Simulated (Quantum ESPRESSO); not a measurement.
Run report: CsSe, fields calculation

System: CsSe (Pm, 2 atoms in the cell).
Method: Kohn-Sham DFT of a periodic cell, PBE, JTH 2.0 PBE, no spin polarisation (Quantum ESPRESSO 7.5).

The structure derives from a Materials Project entry. Some settings of this run were made unusual or wrong on purpose.

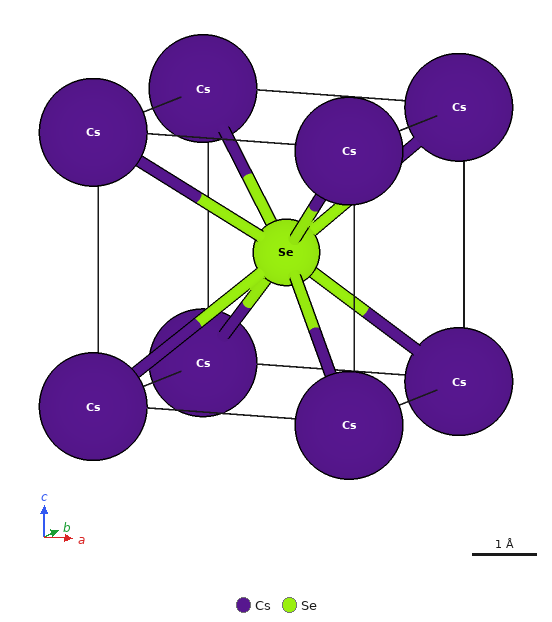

The structure (ball-and-stick view of the cell of the calculation, seen slightly off an axis). An atom can appear more than once, as a periodic image. Near neighbours in the periodic cell (some may lie outside the picture): Cs has 8 Se at 3.52 to 4.06 Å; Se has 8 Cs at 3.52 to 4.06 Å.

The input:
```
&CONTROL
  calculation = 'scf'
  prefix = 'pwscf'
  outdir = './tmp'
  pseudo_dir = './pseudo'
  tprnfor = .true.
  tstress = .true.
  disk_io = 'low'
/
&SYSTEM
  ibrav = 0
  nat = 2
  ntyp = 2
  ecutwfc = 36
  ecutrho = 216
  nbnd = 17
  occupations = 'smearing'
  smearing = 'gaussian'
  degauss = 0.00367493
  tot_charge = -6
/
&ELECTRONS
  conv_thr = 4d-10
  electron_maxstep = 60
  mixing_beta = 0.5
/
ATOMIC_SPECIES
Cs   132.9055 Cs.GGA_PBE-JTH.UPF
Se    78.9710 Se.GGA_PBE-JTH.UPF
CELL_PARAMETERS angstrom
   4.3581730000    0.0000000000    0.0000000000
   0.0000000000    4.3581730000    0.0000000000
   0.0000000000    0.0000000000    4.3581730000
ATOMIC_POSITIONS crystal
Cs     0.0017495500    0.9484025400    0.0000499100
Se     0.4982504500    0.5515974600    0.4999500900
K_POINTS automatic
6 6 6 0 0 0
```

Machine: 1 thread of AMD EPYC (Zen 4), 16 GiB of memory available, shared host.

Run as:
```bash
OMP_NUM_THREADS=1 pw.x -in pw.in > pw.out
```

Log:
```
This program is part of the open-source Quantum ESPRESSO suite
     for quantum simulation of materials; please cite
         "P. Giannozzi et al., J. Phys.:Condens. Matter 21 395502 (2009);
         "P. Giannozzi et al., J. Phys.:Condens. Matter 29 465901 (2017);
         "P. Giannozzi et al., J. Chem. Phys. 152 154105 (2020);
          URL
     in publications or presentations arising from this work. More details at

     file Cs.GGA_PBE-JTH.UPF: wavefunction(s)  6S 0P 5D 0D renormalized
     file Se.GGA_PBE-JTH.UPF: wavefunction(s)  0S 4P 0P renormalized

     G-vector sticks info
     --------------------
     sticks:   dense  smooth     PW     G-vecs:    dense   smooth      PW
     Sum        1177     777    241                30047    16279    2801

     Using Slab Decomposition

     bravais-lattice index     =            0
     lattice parameter (alat)  =       8.2358  a.u.
     unit-cell volume          =     558.6117 (a.u.)^3
     number of atoms/cell      =            2
     number of atomic types    =            2
     number of electrons       =        21.00
     number of Kohn-Sham states=           17
     kinetic-energy cutoff     =      36.0000  Ry
     charge density cutoff     =     216.0000  Ry
     scf convergence threshold =      4.0E-10
     mixing beta               =       0.5000
     number of iterations used =            8  plain     mixing
     Exchange-correlation= SLA PW PBX PBC
                           (   1   4   3   4   0   0   0)

     celldm(1)=   8.235753  celldm(2)=   0.000000  celldm(3)=   0.000000
     celldm(4)=   0.000000  celldm(5)=   0.000000  celldm(6)=   0.000000

     crystal axes: (cart. coord. in units of alat)
               a(1) = (   1.000000   0.000000   0.000000 )
               a(2) = (   0.000000   1.000000   0.000000 )
               a(3) = (   0.000000   0.000000   1.000000 )

     reciprocal axes: (cart. coord. in units 2 pi/alat)
               b(1) = (  1.000000  0.000000  0.000000 )
               b(2) = (  0.000000  1.000000  0.000000 )
               b(3) = (  0.000000  0.000000  1.000000 )

     PseudoPot. # 1 for Cs read from file:
     Cs.GGA_PBE-JTH.UPF
     Pseudo is Projector augmented-wave + core cor, Zval =  9.0
     Generated using ATOMPAW code
     Shape of augmentation charge: SINC**2
     Using radial grid of 1098 points,  6 beta functions with:
                l(1) =   0
                l(2) =   0
                l(3) =   1
                l(4) =   1
                l(5) =   2
                l(6) =   2
     Q(r) pseudized with 0 coefficients

     PseudoPot. # 2 for Se read from file:
     Se.GGA_PBE-JTH.UPF
     Pseudo is Projector augmented-wave + core cor, Zval =  6.0
     Generated using ATOMPAW code
     Shape of augmentation charge: BESSEL
     Using radial grid of 1059 points,  4 beta functions with:
                l(1) =   0
                l(2) =   0
                l(3) =   1
                l(4) =   1
     Q(r) pseudized with 0 coefficients

     atomic species   valence    mass     pseudopotential
     Cs                9.00   132.90550     Cs( 1.00)
     Se                6.00    78.97100     Se( 1.00)

     No symmetry found

   Cartesian axes

     site n.     atom                  positions (alat units)
         1        Cs     tau(   1) = (   0.0017496   0.9484025   0.0000499  )
         2        Se     tau(   2) = (   0.4982505   0.5515975   0.4999501  )

     number of k points=   112  Gaussian smearing, width (Ry)=  0.0037

     Number of k-points >= 100: set verbosity='high' to print them.

     Dense  grid:    30047 G-vectors     FFT dimensions: (  40,  40,  40)

     Smooth grid:    16279 G-vectors     FFT dimensions: (  32,  32,  32)

     Check: negative core charge=   -0.000010

     Initial potential from superposition of free atoms

     starting charge      14.9592, renormalised to      21.0000

     negative rho (up, down):  3.037E-04 0.000E+00
     Starting wfcs are   26 randomized atomic wfcs

     Self-consistent Calculation

     iteration #  1     ecut=    36.00 Ry     beta= 0.50
     Davidson diagonalization with overlap
     ethr =  1.00E-02,  avg # of iterations =  6.2

     negative rho (up, down):  4.548E-04 0.000E+00

     total energy              =    -601.16675738 Ry
     estimated scf accuracy    <       4.51340927 Ry

     iteration #  2     ecut=    36.00 Ry     beta= 0.50
     Davidson diagonalization with overlap
     ethr =  1.00E-02,  avg # of iterations =  2.0

     negative rho (up, down):  7.053E-04 0.000E+00

     total energy              =    -602.00652394 Ry
     estimated scf accuracy    <       0.14948358 Ry

     iteration #  3     ecut=    36.00 Ry     beta= 0.50
     Davidson diagonalization with overlap
     ethr =  7.12E-04,  avg # of iterations =  2.5

     negative rho (up, down):  7.743E-04 0.000E+00

     total energy              =    -602.04423016 Ry
     estimated scf accuracy    <       0.01718254 Ry

     iteration #  4     ecut=    36.00 Ry     beta= 0.50
     Davidson diagonalization with overlap
     ethr =  8.18E-05,  avg # of iterations =  3.3

     negative rho (up, down):  6.304E-04 0.000E+00

     total energy              =    -602.04640822 Ry
     estimated scf accuracy    <       0.00120668 Ry

     iteration #  5     ecut=    36.00 Ry     beta= 0.50
     Davidson diagonalization with overlap
     ethr =  5.75E-06,  avg # of iterations =  3.6

     negative rho (up, down):  5.092E-04 0.000E+00

     total energy              =    -602.04648597 Ry
     estimated scf accuracy    <       0.00011365 Ry

     iteration #  6     ecut=    36.00 Ry     beta= 0.50
     Davidson diagonalization with overlap
     ethr =  5.41E-07,  avg # of iterations =  2.4

     negative rho (up, down):  4.234E-04 0.000E+00

     total energy              =    -602.04650428 Ry
     estimated scf accuracy    <       0.00000562 Ry

     iteration #  7     ecut=    36.00 Ry     beta= 0.50
     Davidson diagonalization with overlap
     ethr =  2.68E-08,  avg # of iterations =  3.0

     negative rho (up, down):  4.060E-04 0.000E+00

     total energy              =    -602.04650569 Ry
     estimated scf accuracy    <       0.00000088 Ry

     iteration #  8     ecut=    36.00 Ry     beta= 0.50
     Davidson diagonalization with overlap
     ethr =  4.18E-09,  avg # of iterations =  1.1

     negative rho (up, down):  3.957E-04 0.000E+00

     total energy              =    -602.04650568 Ry
     estimated scf accuracy    <       0.00000013 Ry

     iteration #  9     ecut=    36.00 Ry     beta= 0.50
     Davidson diagonalization with overlap
     ethr =  6.03E-10,  avg # of iterations =  2.0

     negative rho (up, down):  3.969E-04 0.000E+00

     total energy              =    -602.04650570 Ry
     estimated scf accuracy    <       0.00000002 Ry

     iteration # 10     ecut=    36.00 Ry     beta= 0.50
     Davidson diagonalization with overlap
     ethr =  1.03E-10,  avg # of iterations =  2.0

     negative rho (up, down):  3.966E-04 0.000E+00

     total energy              =    -602.04650570 Ry
     estimated scf accuracy    <          4.8E-10 Ry

     iteration # 11     ecut=    36.00 Ry     beta= 0.50
     Davidson diagonalization with overlap
     ethr =  2.29E-12,  avg # of iterations =  2.3

     negative rho (up, down):  3.967E-04 0.000E+00

     End of self-consistent calculation

     Number of k-points >= 100: set verbosity='high' to print the bands.

     the Fermi energy is     8.1556 ev

!    total energy              =    -602.04650570 Ry
     total all-electron energy =      -602.046506 Ry
     estimated scf accuracy    <          4.6E-11 Ry
     smearing contrib. (-TS)   =      -0.00042504 Ry
     internal energy E=F+TS    =    -602.04608066 Ry

     The total energy is F=E-TS. E is the sum of the following terms:
     one-electron contribution =       4.97673898 Ry
     hartree contribution      =       7.67724326 Ry
     xc contribution           =     -39.38177019 Ry
     ewald contribution        =     -50.54019062 Ry
     one-center paw contrib.   =    -524.77810208 Ry

     convergence has been achieved in  11 iterations

     negative rho (up, down):  3.967E-04 0.000E+00

     Forces acting on atoms (cartesian axes, Ry/au):

     atom    1 type  1   force =     0.00023607   -0.03835440    0.00000671
     atom    2 type  2   force =    -0.00023607    0.03835440   -0.00000671

     Total force =     0.054242     Total SCF correction =     0.000007

     Computing stress (Cartesian axis) and pressure

     negative rho (up, down):  3.967E-04 0.000E+00
          total   stress  (Ry/bohr**3)                   (kbar)     P=     1140.35
   0.00775462  -0.00000596   0.00000000         1140.74       -0.88        0.00
  -0.00000596   0.00774662  -0.00000017           -0.88     1139.57       -0.03
   0.00000000  -0.00000017   0.00775452            0.00       -0.03     1140.73

=------------------------------------------------------------------------------=
   JOB DONE.
=------------------------------------------------------------------------------=
```

Outcome:

- outcome: converged
- space group (tolerance 0.01 Å): Pm (6)
- electrons treated: 21
- free energy: −8191.2600 eV
- Fermi energy: 8.156 eV
- gap on the k-point mesh: none (metallic)
- pressure: 114.03 GPa
- largest force (length of the vector): 0.986 eV/Å
- wall time: 32 s
- peak memory: 0.21 GiB

What went wrong:

Some settings of this run were drawn to be unusual or wrong (tot_charge set to -6.0). It converged; results that depend on the unusual settings are not reference values. Notes on the run: negative rho. The cell is charged and computed with a neutralising background, so its energy and pressure depend on the cell and aren't those of a real crystal.
